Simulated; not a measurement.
Run report: NiBi, single-point calculation (part 1 of 2)

NiBi (P6₃/mmc, 4 atoms in the cell), computed with DFT, PBE, PAW with the program's default frozen-core files, scalar-relativistic, spin-polarised.

The structure derives from a Materials Project entry. It belongs to a series of runs on one base structure; here: parallel moments, PAW files. Figures and captions count atoms from 1; the log counts them from 0 in places.

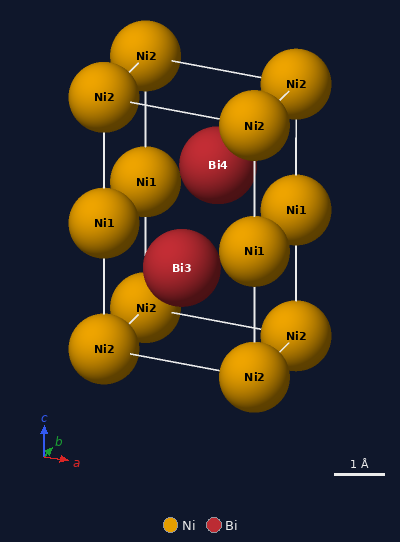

*The input geometry (spheres-only view of the cell of the calculation, seen slightly off an axis; atoms are numbered from 1 in the order of the input).*

## Input
```yaml
crystal:
  lattice:
    - [4.1179380196, 0.0, 0.0]
    - [-2.0589690098, 3.5662389362, 0.0]
    - [0.0, 0.0, 5.24380966]
  atoms:
    - { symbol: Ni, position: [0.0, 0.0, 0.5], spin: 1.5 }
    - { symbol: Ni, position: [0.0, 0.0, 0.0], spin: 1.5 }
    - { symbol: Bi, position: [0.3333333333, 0.6666666667, 0.25] }
    - { symbol: Bi, position: [0.6666666667, 0.3333333333, 0.75] }
magnetization:
  spin_polarized: true
kpoints:
  mp_grid: { grid: [10, 10, 7] }
scf:
  occupations: { method: fermi_dirac, width: 0.05 }
  lower_state_search: "off"
hamiltonian:
  xc: pbe
  pseudopotentials: { kind: paw }
output:
  forces: true
  stress: true
  eigenvalues: true
  write_density: true
  write_potential: true
  elf: true
  volumetric_format: npy
```

Machine: 2 threads of Arm Neoverse V2, 24 GiB of memory available, shared host.

Launch command:
```bash
dft run input.yaml --threads 2 --pin off --max-ram 6144MiB --backend cpu --events-out ev --progress --plain --runs-dir out
```

## Output
```
Engine: dft, aarch64-unknown-linux-gnu
Pseudopotentials: kind: paw
Pseudopotential: Ni, paw, valence charge 18, recommended cutoff 420 eV (normal), Ni.paw
Pseudopotential: Bi, paw, valence charge 15, recommended cutoff 420 eV (normal), Bi.paw
Functional definition: PBE
  parameter kappa = 0.804
  parameter beta = 0.06672455060314922
  exchange = pbe_x(kappa = kappa, mu = beta*pi^2/3)
  correlation = pbe_c(beta = beta)
Crystal: 4 atoms, lattice volume = 77.008 Å³
Basis set: ecut = 420 eV, 1481 PW (Γ), exchange–correlation on 60×60×72 points (8 copies of the dense FFT grid, shifted against one another)
Bands: 42, of which v1, the nominal top of the filled ones, is band 33 counted from 1 (32 counted from 0)
Symmetry: 24 space group operations
Space group: P63/mmc (ITA 194), of the structure as read, at distance tolerance 4.3e-5 Å
Magnetic group: BNS 194.263 (UNI 1493), of the structure as read, at distance tolerance 4.3e-5 Å
k-points: 56 of 700
Non-local potential: Ni, projectors of the file, l = 0: 3, l = 1: 2, l = 2: 3, l = 3: 1
Non-local potential: Bi, projectors of the file, l = 0: 2, l = 1: 2, l = 2: 2, l = 3: 2
PAW form: soft (Blöchl's): semilocal exchange-correlation on the pseudo side does not see the compensation charge
PAW one-centre angular grid: Ni, 590 points (default); XC on 64 Gauss nodes
PAW one-centre angular grid: Bi, 590 points (default); XC on 64 Gauss nodes
Initial density: superposition of atomic densities (chi_scale 0.1, normalization cell)
Starting moments: Σ|m| = 3 μB on 2 of 4 sites
Initial wavefunctions: pseudopotential atomic-orbital guess
Functional: x = pbe(κ = 0.804, μ = 0.2195149727645171), c = pbe(β = 0.06672455060314922)
SCF iter   1: F=—  HF=-36475.737836 eV  |F-HF|=—  |Δ(HF+E_count)|=         —  Δρ=1.89e-1 (↑2.03e-2 ↓1.89e-1)  dr2=2.63e1  dr2_m=6.24e0  M=0.279 μB ∫|m|=0.446 μB  β_m=0.30  ethr=3.10e-3  ⟨swp⟩=7.6  Hψ=19229  notcnv=0  defer=16
preconditioner: auto → Kerker (q_TF=auto, 2.659 Å⁻¹)  [metal: Δε(μ)=0.014 eV  Ē_g=16.545 eV  σ=0.050 eV  W_gap=0.07  n_scr=22 (ndim 8)  ℏωp=29.9 eV  f_vac=0.000  D(μ)=1.41/eV (n_scr^D=8)]
spin=Collinear: Kerker preconditioning applied to the charge; magnetization (m = ρ↑ − ρ↓) channel mixes plain (no charge-response kernel on spin).
SCF iter   2: F=—  HF=-36473.290605 eV  |F-HF|=—  |Δ(HF+E_count)|=    2.45e0  Δρ=7.17e-2 (↑7.17e-2 ↓3.72e-2)  dr2=1.51e0  dr2_m=1.76e0  M=0.662 μB ∫|m|=0.832 μB  β_m=0.30  ethr=3.10e-3  ⟨swp⟩=3.5  Hψ=10720  notcnv=0  defer=326
SCF iter   3: F=—  HF=-36472.956910 eV  |F-HF|=—  |Δ(HF+E_count)|=   3.34e-1  Δρ=6.05e-2 (↑3.27e-2 ↓6.05e-2)  dr2=2.31e0  dr2_m=1.42e0  M=0.450 μB ∫|m|=0.583 μB  β_m=0.30  ethr=2.29e-3  ⟨swp⟩=2.1  Hψ=7579  notcnv=0  defer=309
SCF iter   4: F=—  HF=-36472.842321 eV  |F-HF|=—  |Δ(HF+E_count)|=   1.15e-1  Δρ=6.45e-2 (↑6.45e-2 ↓2.37e-2)  dr2=4.80e0  dr2_m=3.19e-1  M=0.714 μB ∫|m|=0.847 μB  β_m=0.30  ethr=2.29e-3  ⟨swp⟩=3.1  Hψ=7589  notcnv=0  defer=308
SCF iter   5: F=—  HF=-36472.508399 eV  |F-HF|=—  |Δ(HF+E_count)|=   3.34e-1  Δρ=2.70e-2 (↑2.70e-2 ↓2.13e-2)  dr2=3.82e-2  dr2_m=4.08e-1  M=0.509 μB ∫|m|=0.616 μB  β_m=0.30  ethr=2.29e-3  ⟨swp⟩=2.1  Hψ=6518  notcnv=0  defer=295
SCF iter   6: F=—  HF=-36472.565214 eV  |F-HF|=—  |Δ(HF+E_count)|=   5.68e-2  Δρ=2.79e-2 (↑2.79e-2 ↓8.63e-3)  dr2=2.99e-1  dr2_m=2.29e-1  M=0.490 μB ∫|m|=0.591 μB  β_m=0.30  ethr=5.79e-5  ⟨swp⟩=2.1  Hψ=7750  notcnv=0  defer=295
Mixer restart at iter 6: flushing history
spin-set hold released at iteration 6 (site moments contracting): the magnetisation degrees of freedom join the quasi-Newton model from the next iteration; the mixer history was flushed
SCF iter   7: F=—  HF=-36472.557744 eV  |F-HF|=—  |Δ(HF+E_count)|=   7.47e-3  Δρ=2.15e-2 (↑1.25e-2 ↓2.15e-2)  dr2=3.01e-2  dr2_m=2.00e-1  M=0.401 μB ∫|m|=0.487 μB  β_m=0.46  ethr=5.79e-5  ⟨swp⟩=2.0  Hψ=9030  notcnv=0  defer=303
SCF iter   8: F=—  HF=-36472.572401 eV  |F-HF|=—  |Δ(HF+E_count)|=   1.47e-2  Δρ=1.71e-2 (↑1.71e-2 ↓6.89e-3)  dr2=7.61e-2  dr2_m=1.00e-1  M=0.356 μB ∫|m|=0.430 μB  β_m=0.37  ethr=4.57e-5  ⟨swp⟩=2.0  Hψ=9058  notcnv=0  defer=307
SCF iter   9: F=—  HF=-36472.585488 eV  |F-HF|=—  |Δ(HF+E_count)|=   1.31e-2  Δρ=1.14e-2 (↑3.68e-3 ↓1.14e-2)  dr2=3.00e-2  dr2_m=3.94e-2  M=0.215 μB ∫|m|=0.266 μB  β_m=0.65  ethr=4.57e-5  ⟨swp⟩=2.0  Hψ=7432  notcnv=0  defer=307
SCF iter  10: F=—  HF=-36472.591669 eV  |F-HF|=—  |Δ(HF+E_count)|=   6.18e-3  Δρ=2.78e-3 (↑2.78e-3 ↓3.19e-4)  dr2=3.29e-3  dr2_m=1.36e-3  M=0.066 μB ∫|m|=0.081 μB  β_m=0.83  ethr=4.55e-5  ⟨swp⟩=2.0  Hψ=7024  notcnv=0  defer=307
SCF iter  11: F=—  HF=-36472.592553 eV  |F-HF|=—  |Δ(HF+E_count)|=   8.84e-4  Δρ=1.30e-3 (↑1.30e-3 ↓7.70e-4)  dr2=1.67e-3  dr2_m=1.98e-4  M=0.028 μB ∫|m|=0.034 μB  β_m=0.91  ethr=4.99e-6  ⟨swp⟩=1.7  Hψ=4923  notcnv=0  defer=307
SCF iter  12: F=—  HF=-36472.592620 eV  |F-HF|=—  |Δ(HF+E_count)|=   6.71e-5  Δρ=1.80e-4 (↑1.80e-4 ↓1.14e-4)  dr2=2.65e-6  dr2_m=1.37e-5  M=0.006 μB ∫|m|=0.007 μB  β_m=0.96  ethr=2.54e-6  ⟨swp⟩=1.5  Hψ=4918  notcnv=0  defer=307
SCF iter  13: F=—  HF=-36472.592629 eV  |F-HF|=—  |Δ(HF+E_count)|=   9.18e-6  Δρ=1.69e-4 (↑1.55e-4 ↓1.69e-4)  dr2=5.53e-5  dr2_m=5.79e-7  M=0.001 μB ∫|m|=0.001 μB  β_m=0.96  ethr=4.01e-9  ⟨swp⟩=2.8  Hψ=8723  notcnv=0  defer=307
SCF iter  14: F=—  HF=-36472.592626 eV  |F-HF|=—  |Δ(HF+E_count)|=   3.56e-6  Δρ=2.50e-5 (↑2.50e-5 ↓7.09e-6)  dr2=3.93e-7  dr2_m=9.75e-8  M=0.001 μB ∫|m|=0.001 μB  β_m=0.98  ethr=4.01e-9  ⟨swp⟩=2.0  Hψ=7850  notcnv=0  defer=307
iter 15 did not close the SCF: its close was put off for a magnetic moment that had not settled (scf_convergence_deferred on its scf_iter line)
SCF iter  15: F=-36472.592626 eV  HF=-36472.592626 eV  |F-HF|=1.93e-8  |Δ(HF+E_count)|=   3.55e-8  Δρ=3.71e-6 (↑3.35e-6 ↓3.71e-6)  dr2=4.98e-8  dr2_m=2.06e-10  M=-0.000 μB ∫|m|=0.000 μB  β_m=0.99  ethr=1.52e-10  ⟨swp⟩=14.9  Hψ=35182  notcnv=0
SCF iter  16: F=-36472.592626 eV  HF=-36472.592626 eV  |F-HF|=2.33e-10  |Δ(HF+E_count)|=   5.39e-9  Δρ=1.07e-6 (↑1.07e-6 ↓9.57e-7)  dr2=3.95e-9  dr2_m=6.14e-11  M=-0.000 μB ∫|m|=0.000 μB  ethr=7.54e-11  ⟨swp⟩=6.0  Hψ=26133  notcnv=0
WARN: the starting moments were not kept: the SCF closed with an absolute magnetisation of 9.5e-6 μB, where they sum to 3 μB in size (2 sites). That is at most 0.1 of that sum. Measured as dr2_m measures the in/out step, that magnetisation stands 2.9e-11 eV from none, at or under the dr2_threshold of 1.0e-7 eV: it is no larger than a step whose dr2_m would equal this threshold. The system may hold no moment; this SCF shows only that its start led to no more than that. To try another start: raise the starting moments (crystal.atoms[].spin, magnetization.per_species, magnetization.initial_magnetization, or on a non-collinear deck that types none of these the spinor_matrix: blocks that start its atoms; where the total moment is fixed, keep their sum and leave initial_magnetization as it is; typed ones take the place of any that the run laid by itself, positive ones on a crystal's lanthanoids without a Hubbard term where scf.initial_density.shell_occupations: [] is typed) or, if the notice of its spin-set hold's release reads "site moments contracting" or "site moments show no strong build", lengthen the hold (scf.mixing.spin_hold: { on: { confirm: 4 } }). Each may lead to a state that holds a moment. A second SCF, from the converged charge density, with the starting moments and any scf.initial_density.shell_occupations laid on it anew, would have followed, and was not run: the deck does not ask for one (magnetization.retry_lost_moments is false, the default). To let it run, set magnetization.retry_lost_moments: true and run the deck again, where that key's refused combinations let it; where memory then withholds it, that run's warning says so.
SCF 1 converged in 16 iterations: F = -36472.592626 eV  dr2 = 3.95e-9
  greatest PAW one-centre occupation: 1.001 electrons in one spin orbital (limit 2), on the Ni atom at site 0 (counted from 0), in its partial waves of l = 1
```

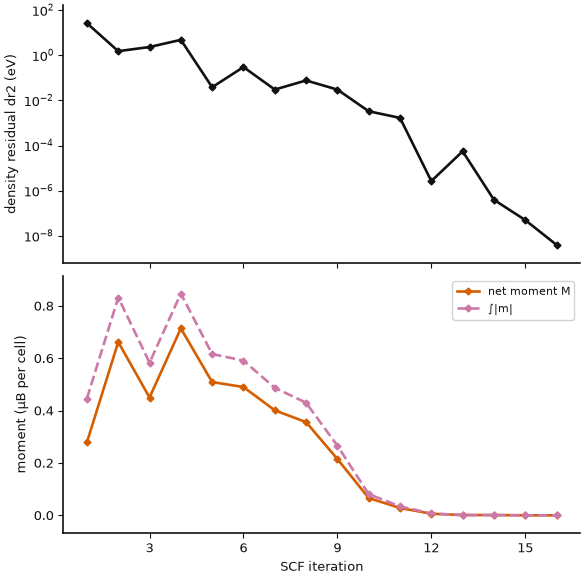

*Convergence of the self-consistent field: density residual dr2 and magnetic moment against the SCF iteration.*

The residual falls unevenly and jumps up by a factor of two or more 4 times on the way down. The net moment goes from 0.3 to 0.0 μB per cell, and ∫|m| falls to zero.

```
SCF converged after 16 iterations
Magnetization: -0.0000 μB (33.0000 up, 33.0000 down)
Absolute magnetization: 0.0000 μB (∫|ρ↑−ρ↓|, with the PAW one-centre terms)
Spin contamination: 0.0000 ħ² per cell (⟨S²⟩ above its minimum at these occupations)
Per-site moments (μB) at R_I (Å): [(-1.0884260202101698e-6, 1.081535742375), (-1.0884260202088605e-6, 1.081535742375), (-7.548650080579514e-7, 1.1199255284853271), (-7.548650079856888e-7, 1.1199255284853273)]
Free energy (F): -36472.592626 eV
Harris-Foulkes:  -36472.592626 eV  (|F-HF|=2.33e-10)
Internal energy: -36472.568009 eV  (E = F + TS)
E sigma→0 (E₀):  -36472.580317 eV
Entropy (-TS):   -0.024617 eV (-6.154 meV/atom)
Fermi energy:    14.814934 eV
--- Per-component energies (eV) ---
  E_band       = -752.385892
  E_kinetic    = 1178.241541
  E_local      = -11374.656044  (includes V_loc(G=0)·N_el)
  E_nonlocal   = 2405.764158
  E_hartree    = 4597.422890
  E_xc         = -471.206626
  E_vxc        = -506.448742  (∫ρ·V_xc dr)
  E_paw        = -24601.599833  (= ΣΔE_a)
  E_vpaw       = -1650.138682  (= ΣTr[D̂ρ^β])
  E_aug_tail   = 0.000121  (compensation charges beyond the density's cutoff)
  E_ewald      = -8206.534216
  E_smearing   = -0.024617  (= −TS)
  E_closure    = 0.000000  (closes the sum)
  Σ components = -36472.592626   (vs F -36472.592626, Δ=0.00e0)
--- Forces (eV/Å), atoms counted from 1 ---
  atom   1  Ni     0.00000000    -0.00000000     0.00000000
  atom   2  Ni     0.00000000    -0.00000000    -0.00000000
  atom   3  Bi    -0.00000000    -0.00000000     0.00000000
  atom   4  Bi     0.00000000     0.00000000     0.00000000
  max |Σ_I F_I| component: 7.36e-30 eV/Å
--- Stress (GPa, compression-positive) ---
        3.429801      -0.000000       0.000000
        0.000000       3.429801      -0.000000
        0.000000      -0.000000       2.566151
  P = ⅓ Tr σ = 3.1419 GPa (31.419 kbar)
--- Band table (eV; the first three rows and the last of 112) ---
  k-point 0 ↑: bands = ["-88.0799", "-88.0743", "-48.5295", "-48.5075", "-48.5075", "-48.5014", "-48.5014", "-48.4629", "-8.0416", "-8.0416", "-8.0031", "-7.9607", "-7.9607", "-7.9570", "-7.9570", "-7.9543", "-7.9134", "-7.9134", "1.3671", "5.0119", "9.2592", "11.4466", "11.4466", "12.1022", "12.7337", "12.7337", "13.2137", "13.2137", "13.8106", "13.8106", "14.9694", "15.6344", "15.6344", "17.2647", "17.2647", "17.6021", "18.3044", "19.0556", "21.5179", "21.5179", "22.3693", "22.3693"]
  k-point 1 ↑: bands = ["-88.0796", "-88.0746", "-48.5262", "-48.5072", "-48.5072", "-48.5017", "-48.5017", "-48.4662", "-8.0407", "-8.0407", "-8.0003", "-7.9664", "-7.9664", "-7.9563", "-7.9552", "-7.9552", "-7.9106", "-7.9106", "1.4741", "4.6295", "9.7717", "11.5153", "11.5153", "12.1776", "12.7739", "12.7739", "13.1065", "13.1065", "13.6949", "13.6949", "14.8108", "15.8306", "15.8306", "17.2525", "17.2525", "17.5752", "17.8435", "19.2823", "21.2889", "21.2889", "21.9963", "21.9963"]
```

The run behind this (4 atoms in its input) needed 18 s of wall time on 2 threads of Arm Neoverse V2. The machine was shared, and the program was a development build.
